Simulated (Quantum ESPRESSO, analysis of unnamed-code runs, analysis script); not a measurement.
**Where Al_N puts its levels in AlN (P6_3mc) (Quantum ESPRESSO)**

At which Fermi levels does Al_N in AlN (P6_3mc) change its charge? Model: a cell of 72 host atoms with 1 N taken out and 1 Al put in.

Program: Quantum ESPRESSO 7.5. Level of theory: Quantum ESPRESSO plane-wave DFT, PBEsol, GBRV 1.5 PBEsol potentials. Results are calculated unless marked as measured.

## 1. The structure

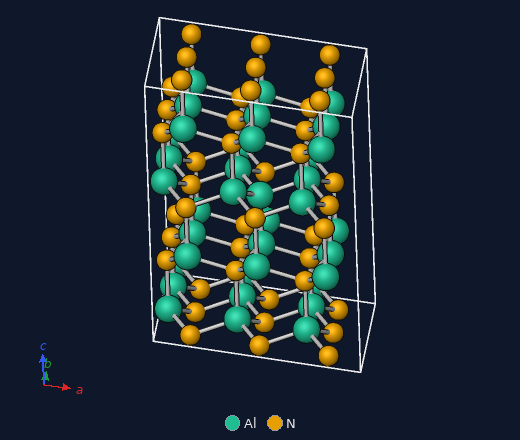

The starting structure, seen slightly off an axis (aluminium teal, nitrogen orange). Some periodic images of atoms are drawn too.

The cell holds 72 atoms: 37 Al and 35 N. Cell: a = 9.345 Å, b = 9.345 Å, c = 9.978 Å, α = 90.0°, β = 90.0°, γ = 120.0°. It derives from AlN (space group P6_3mc). Nearest the centre at fractional (0.556, 0.444, 0.440): Al35 at 0.00 Å, Al58 at 1.89 Å, Al26 at 1.89 Å, Al34 at 1.89 Å, Al33 at 1.90 Å, N64 at 3.08 Å, N60 at 3.08 Å, N28 at 3.08 Å.

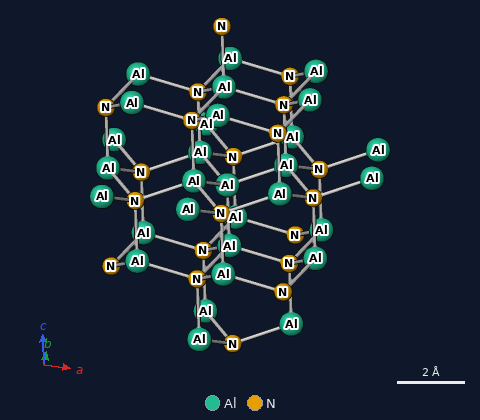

The atoms within 5 Å of the centre.

Coordinates:

```xyz
72
Lattice="9.3450 0.0000 0.0000 -4.6725 8.0930 0.0000 0.0000 0.0000 9.9778" Properties=species:S:1:pos:R:3 pbc="T T T"
Al    1.5575    0.8992    2.4901
Al    0.0000    1.7984    4.9845
N     1.5575    0.8992    4.3946
N     0.0000    1.7984    1.9002
Al    1.5575    0.8992    7.4790
Al    0.0000    1.7984    9.9734
N     1.5575    0.8992    9.3835
N     0.0000    1.7984    6.8891
Al    0.0000    3.5969    2.4901
Al   -1.5575    4.4961    4.9845
N     0.0000    3.5969    4.3946
N    -1.5575    4.4961    1.9002
Al    0.0000    3.5969    7.4790
Al   -1.5575    4.4961    9.9734
N     0.0000    3.5969    9.3835
N    -1.5575    4.4961    6.8891
Al   -1.5575    6.2945    2.4901
Al   -3.1150    7.1938    4.9845
N    -1.5575    6.2945    4.3946
N    -3.1150    7.1938    1.9002
Al   -1.5575    6.2945    7.4790
Al   -3.1150    7.1938    9.9734
N    -1.5575    6.2945    9.3835
N    -3.1150    7.1938    6.8891
Al    4.6725    0.8992    2.4901
Al    3.1150    1.7984    4.9845
N     4.6725    0.8992    4.3946
N     3.1150    1.7984    1.9002
Al    4.6725    0.8992    7.4790
Al    3.1150    1.7984    9.9734
N     4.6725    0.8992    9.3835
N     3.1150    1.7984    6.8891
Al    3.1150    3.5969    2.4901
Al    1.5575    4.4961    4.9845
Al    3.1150    3.5969    4.3946
N     1.5575    4.4961    1.9002
Al    3.1150    3.5969    7.4790
Al    1.5575    4.4961    9.9734
N     3.1150    3.5969    9.3835
N     1.5575    4.4961    6.8891
Al    1.5575    6.2945    2.4901
Al    0.0000    7.1938    4.9845
N     1.5575    6.2945    4.3946
N     0.0000    7.1938    1.9002
Al    1.5575    6.2945    7.4790
Al    0.0000    7.1938    9.9734
N     1.5575    6.2945    9.3835
N     0.0000    7.1938    6.8891
Al    7.7875    0.8992    2.4901
Al    6.2300    1.7984    4.9845
N     7.7875    0.8992    4.3946
N     6.2300    1.7984    1.9002
Al    7.7875    0.8992    7.4790
Al    6.2300    1.7984    9.9734
N     7.7875    0.8992    9.3835
N     6.2300    1.7984    6.8891
Al    6.2300    3.5969    2.4901
Al    4.6725    4.4961    4.9845
N     6.2300    3.5969    4.3946
N     4.6725    4.4961    1.9002
Al    6.2300    3.5969    7.4790
Al    4.6725    4.4961    9.9734
N     6.2300    3.5969    9.3835
N     4.6725    4.4961    6.8891
Al    4.6725    6.2945    2.4901
Al    3.1150    7.1938    4.9845
N     4.6725    6.2945    4.3946
N     3.1150    7.1938    1.9002
Al    4.6725    6.2945    7.4790
Al    3.1150    7.1938    9.9734
N     4.6725    6.2945    9.3835
N     3.1150    7.1938    6.8891
```

Known beforehand: the electronic dielectric constant, (4.51, 4.51, 4.73) along x, y and z, and the static one, (8.19, 8.19, 9.69) along x, y and z, from a response run on this crystal (DFPT, PBEsol, ph.x of Quantum ESPRESSO) at that run's own cell.

The cell's shortest repeat is 9.3 Å.

## 2. Quantum ESPRESSO: the charge states

Each charge needs its own total energy at its own relaxed structure. These runs start from structures relaxed at a lower cutoff in the same cell. A uniform background keeps charged cells neutral.

Method: Quantum ESPRESSO plane-wave DFT, PBEsol, GBRV 1.5 PBEsol potentials. One state in full; the table below says how the others differ.

Input file pw.in:

```
&CONTROL
  calculation = 'relax'
  prefix = 'pwscf'
  outdir = './tmp'
  pseudo_dir = './pseudo'
  tprnfor = .true.
  disk_io = 'low'
  nstep = 70
  forc_conv_thr = 0.00097
  etot_conv_thr = 0.0001
/
&SYSTEM
  ibrav = 0
  nat = 72
  ntyp = 2
  ecutwfc = 40
  ecutrho = 324
  nbnd = 148
  occupations = 'fixed'
  tot_charge = -2
  nosym = .true.
/
&ELECTRONS
  conv_thr = 7d-08
  electron_maxstep = 100
  mixing_beta = 0.5
/
&IONS
  ion_dynamics = 'bfgs'
/
ATOMIC_SPECIES
Al    26.9815 al_pbesol_v1.uspp.F.UPF
N     14.0070 n_pbesol_v1.2.uspp.F.UPF
CELL_PARAMETERS angstrom
   9.3449669907   -0.0000000009    0.0000000000
  -4.6724836458    8.0929788935    0.0000000000
   0.0000000000    0.0000000000    9.9778323650
ATOMIC_POSITIONS crystal
Al     0.2281649395    0.1141415894    0.2514764174
Al     0.1161401065    0.2243639895    0.4991524950
N      0.2141493184    0.1010762067    0.4415271155
[... 7 atom lines left out ...]
N      0.2137761112    0.4463780393    0.4415608069
[... 14 atom lines left out ...]
Al     0.4298596649    0.1920171509    0.5147587493
N      0.5530821534    0.1001758871    0.4413894556
[... 5 atom lines left out ...]
Al     0.5560359007    0.4439132722    0.2008541451
Al     0.4297300130    0.5701622922    0.5144310413
Al     0.5552787476    0.4438144571    0.4279596703
[... 1 atom line left out ...]
Al     0.5556715095    0.4440335287    0.7110659492
[... 5 atom lines left out ...]
N      0.5534851585    0.7859670169    0.4411727579
[... 14 atom lines left out ...]
Al     0.8074891922    0.5700333726    0.5142310869
N      0.8995222710    0.4467629905    0.4411518000
[... 7 atom lines left out ...]
N      0.8988011063    0.7858241393    0.4412414527
[... 4 atom lines left out ...]
N      0.7781691576    0.8888944885    0.6907200379
K_POINTS crystal
1
0.25 0.25 0.25 1.0
```

Input file pp_potential.in:

```
&INPUTPP
  prefix = 'pwscf'
  outdir = './tmp'
  filplot = 'potential.dat'
  plot_num = 11
/
&PLOT
  nfile = 1
  filepp(1) = 'potential.dat'
  iflag = 3
  output_format = 6
  fileout = 'potential.cube'
/
```

Command:

```sh
> OMP_NUM_THREADS=1 mpirun -n 4 pw.x -in pw.in > pw.out
> OMP_NUM_THREADS=1 mpirun -n 4 pp.x -in pp_potential.in > pp_potential.out
```

What it wrote:

```text
[shortened: banners, details of potentials and solvers, and blank lines are left out]
     bravais-lattice index     =            0
     lattice parameter (alat)  =      17.6594  a.u.
     unit-cell volume          =    5092.3587 (a.u.)^3
     number of atoms/cell      =           72
     number of atomic types    =            2
     number of electrons       =       288.00
     number of Kohn-Sham states=          148
     kinetic-energy cutoff     =      40.0000  Ry
     charge density cutoff     =     324.0000  Ry
     scf convergence threshold =      7.0E-08
     mixing beta               =       0.5000
     number of iterations used =            8  plain     mixing
     energy convergence thresh.=      1.0E-04
     force convergence thresh. =      9.7E-04
     Exchange-correlation= SLA  PW   PSX  PSC
                           (   1   4  10   8   0   0   0)
     nstep                     =           70
     crystal axes: (cart. coord. in units of alat)
               a(1) = (   1.000000  -0.000000   0.000000 )
               a(2) = (  -0.500000   0.866025   0.000000 )
               a(3) = (   0.000000   0.000000   1.067723 )
     PseudoPot. # 1 for Al read from file:
     al_pbesol_v1.uspp.F.UPF
     Pseudo is Ultrasoft + core correction, Zval =  3.0
[...]
PseudoPot. # 2 for N  read from file:
     n_pbesol_v1.2.uspp.F.UPF
     Pseudo is Ultrasoft + core correction, Zval =  5.0
     atomic species   valence    mass     pseudopotential
     Al                3.00    26.98150     Al( 1.00)
     N                 5.00    14.00700     N ( 1.00)
     No symmetry found
     site n.     atom                  positions (alat units)
[...]
ATOMIC_POSITIONS (crystal)
Al               0.2281664659        0.1141450014        0.2514724041
[...]
Self-consistent Calculation
[...]
k = 0.2500 0.4330 0.2341 ( 21770 PWs)   bands (ev):
[...]
highest occupied, lowest unoccupied level (ev):    10.0503   11.9563
!    total energy              =    -955.30547802 Ry
[...]
convergence has been achieved in   7 iterations
     Forces acting on atoms (cartesian axes, Ry/au):
[...]
Total force =     0.002553     Total SCF correction =     0.000023
[...]
number of scf cycles    =   6
     number of bfgs steps    =   5
     energy             old  =    -955.3054671601 Ry
     energy             new  =    -955.3054780194 Ry
     CASE: energy            _new < energy            _old
     new trust radius        =       0.0062656128 bohr
[...]
ATOMIC_POSITIONS (crystal)
[...]
Self-consistent Calculation
[...]
k = 0.2500 0.4330 0.2341 ( 21770 PWs)   bands (ev):
    -7.9809  -7.6942  -7.5581  -7.4704  -7.2249  -7.0299  -6.7999  -6.7612
[...]
highest occupied, lowest unoccupied level (ev):    10.0488   11.9565
!    total energy              =    -955.30548821 Ry
[...]
convergence has been achieved in   7 iterations
     Forces acting on atoms (cartesian axes, Ry/au):
     atom    1 type  1   force =    -0.00002640   -0.00007160    0.00011080
[...]
Total force =     0.002203     Total SCF correction =     0.000021
[...]
bfgs converged in   7 scf cycles and   6 bfgs steps
[...]
End of BFGS Geometry Optimization
     Final energy             =    -955.3054882100 Ry
[...]
ATOMIC_POSITIONS (crystal)
Al               0.2281002052        0.1140583539        0.2514242388
[...]
JOB DONE.
```

It took 4.1 min on 4 MPI ranks of Arm Neoverse V2, shared host; peak memory 1.7 GiB; 16 min of CPU time.

The runs, on 4 MPI ranks of Arm Neoverse V2, shared host:

| charge | moment held (μB) | k-points | occupations | outcome | force calls | largest force component (eV/Å) | time |
| --- | --- | --- | --- | --- | --- | --- | --- |
| −2 | no spin | one point at (¼, ¼, ¼) | fixed | converged | 7 | 0.023 | 4.1 min |
| +2 | no spin | one point at (¼, ¼, ¼) | 0.01 eV wide | converged | 35 | 0.020 | 21 min |
| 0 | no spin | one point at (¼, ¼, ¼) | 0.01 eV wide | converged | 3 | 0.017 | 1.9 min |
| −1 | 1 | one point at (¼, ¼, ¼) | fixed | converged | 7 | 0.022 | 7.7 min |
| +1 | 1 | one point at (¼, ¼, ¼) | 0.01 eV wide | converged | 3 | 0.022 | 3.7 min |

## 3. Corrections and levels

A charged cell interacts with its periodic copies and the background. The energy of a point charge, screened by the host's static dielectric constant, removes the leading part. The potential at far atoms (Gaussian weight of 0.7 Å), less the host's and less the model's, gives a shift, which enters times the charge.

The host is the defect-free supercell at the same k-points; band edges come from the unit cell, dense mesh. Chemical potentials: Al (fcc) and N (N2 molecule), in the same program.

Quantum ESPRESSO, by state, in eV:

| charge | moment (μB) | energy over the host, electrons at the valence top | point-charge term | shift at far sites | its spread | correction |
| --- | --- | --- | --- | --- | --- | --- |
| −2 | 0 | 200.263 | 1.044 | 0.083 | 0.174 | 0.878 |
| +2 | 0 | 188.425 | 1.044 | -0.146 | 0.206 | 0.752 |
| 0 | 0 | 194.232 | 0.000 | -0.043 | 0.168 | 0.000 |
| −1 | 1 | 197.099 | 0.261 | 0.036 | 0.124 | 0.225 |
| +1 | 1 | 191.340 | 0.261 | -0.102 | 0.210 | 0.159 |

Potentials at atomic sites for charge −2, some of the atoms:

| atom | distance from the model charge, at the starting site (Å) | potential less the host's (eV) | point-charge model (eV) |
| --- | --- | --- | --- |
| Al34 | 2.165 | 0.581 | 0.510 |
| N67 | 3.197 | 0.005 | 0.082 |
| N27 | 3.204 | 0.000 | 0.081 |
| N60 | 3.298 | 0.240 | 0.077 |
| Al41 | 3.606 | 0.113 | -0.010 |
| Al57 | 3.612 | 0.113 | -0.011 |
| N8 | 4.380 | -0.170 | -0.128 |
| Al5 | 4.444 | -0.244 | -0.135 |
| Al10 | 4.799 | -0.150 | -0.094 |
| N12 | 5.353 | 0.102 | -0.171 |
| N24 | 5.381 | -0.263 | -0.173 |
| Al54 | 5.656 | -0.158 | -0.222 |
| N31 | 5.904 | -0.238 | -0.210 |
| Al21 | 6.230 | -0.212 | -0.220 |
| N55 | 7.337 | -0.130 | -0.260 |

Levels between the charges obtained, the lowest state of each, in eV from the valence top:

| level | corrected | uncorrected |
| --- | --- | --- |
| (+2/+1) | 2.321 | 2.915 |
| (+1/0) | 2.733 | 2.892 |
| (0/−1) | 3.092 | 2.867 |
| (−1/−2) | 3.817 | 3.164 |

Limit set by the element alone; other compounds of these elements are not counted. Chemical potentials from the elements' reference states: Al 0.00 eV, N -2.98 eV. Formation energies (Al-rich), with the Fermi level at the valence top and at the conduction bottom (gap 4.08 eV):

| charge | at valence top (eV) | at conduction bottom (eV) | correction included (eV) |
| --- | --- | --- | --- |
| +2 | 3.57 | 11.72 | 0.75 |
| +1 | 5.89 | 9.97 | 0.16 |
| 0 | 8.63 | 8.63 | 0.00 |
| −1 | 11.72 | 7.64 | 0.23 |
| −2 | 15.54 | 7.38 | 0.88 |

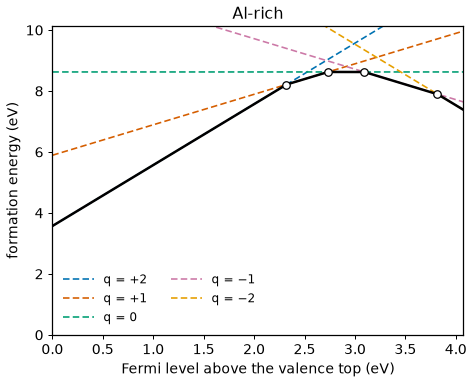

Formation energy against Fermi level; the thick line follows the lowest charge state and circles mark the transition levels.

Limit set by the element alone; other compounds of these elements are not counted. Chemical potentials from the elements' reference states: N 0.00 eV, Al -2.98 eV. Formation energies (N-rich), with the Fermi level at the valence top and at the conduction bottom (gap 4.08 eV):

| charge | at valence top (eV) | at conduction bottom (eV) | correction included (eV) |
| --- | --- | --- | --- |
| +2 | 9.54 | 17.69 | 0.75 |
| +1 | 11.86 | 15.93 | 0.16 |
| 0 | 14.59 | 14.59 | 0.00 |
| −1 | 17.69 | 13.61 | 0.23 |
| −2 | 21.50 | 13.35 | 0.88 |

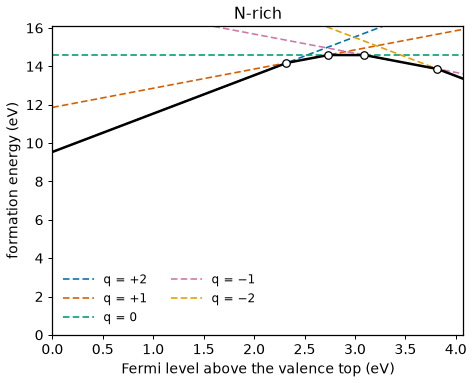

Formation energy against Fermi level; the thick line follows the lowest charge state and circles mark the transition levels.

## 4. What came out

```
gap of the host                                                                                             : 4.08 eV
level (plus 2/plus 1)                                                                                       : 2.32 eV above the valence top
level (plus 1/0)                                                                                            : 2.73 eV above the valence top
level (0/minus 1)                                                                                           : 3.09 eV above the valence top
level (minus 1/minus 2)                                                                                     : 3.82 eV above the valence top
formation energy at charge plus 2, Fermi level at the valence top, the exchanged atoms from their elements  : 6.55 eV
formation energy at charge plus 1, Fermi level at the valence top, the exchanged atoms from their elements  : 8.88 eV
formation energy at charge 0, Fermi level at the valence top, the exchanged atoms from their elements       : 11.61 eV
formation energy at charge minus 1, Fermi level at the valence top, the exchanged atoms from their elements : 14.70 eV
formation energy at charge minus 2, Fermi level at the valence top, the exchanged atoms from their elements : 18.52 eV
```

**Reading.** With Quantum ESPRESSO, Al_N has (+2/+1) at 2.32, (+1/0) at 2.73, (0/−1) at 3.09 and (−1/−2) at 3.82 eV above the valence top, in a gap of 4.08 eV (charges −2 to +2 were run). The largest correction, 0.878 eV at charge −2, is 1.044 eV from the point charge and -0.166 eV from the shift. At this k-point the host supercell misses the unit cell's energy on a dense mesh by 0.016 eV an atom, so the levels may move on a mesh. The largest move off an ideal site is 0.5 Å at charge −2 and 1.0 Å at +2; each charge was relaxed from one start, so a lower structure may have been missed. At some charges Al35 ends up to 1.0 Å off the site that it was put on. The potential shift scatters over the far sites; times the charge that is up to 0.41 eV, a measure of how far the corrections hold. The elemental reference is the N2 molecule, taken at 0 K, with no correction of the binding and no zero-point energy. Keep in mind: one k-point off the zone centre stands for the whole zone; PBEsol makes the gap too small and tends to spread out bound carriers.

[Logs are printed without paths, hosts, clocks, repeated set-up lines and the standing remarks that a program may print on its own settings, such as how far it seeks lower states.]

[Hosts, paths, dates, database ids (printed as entryN), source tags and the programs' standing remarks are cut or masked in the printed files.]

[Where a table of states has a column of steps, it counts the stored structures, which are thinned; the runs took as many ionic steps or more.]

[For some hosts the program warned that the k-mesh of the response run may be too coarse for force constants and the static dielectric constant; such warnings are not shown here.]
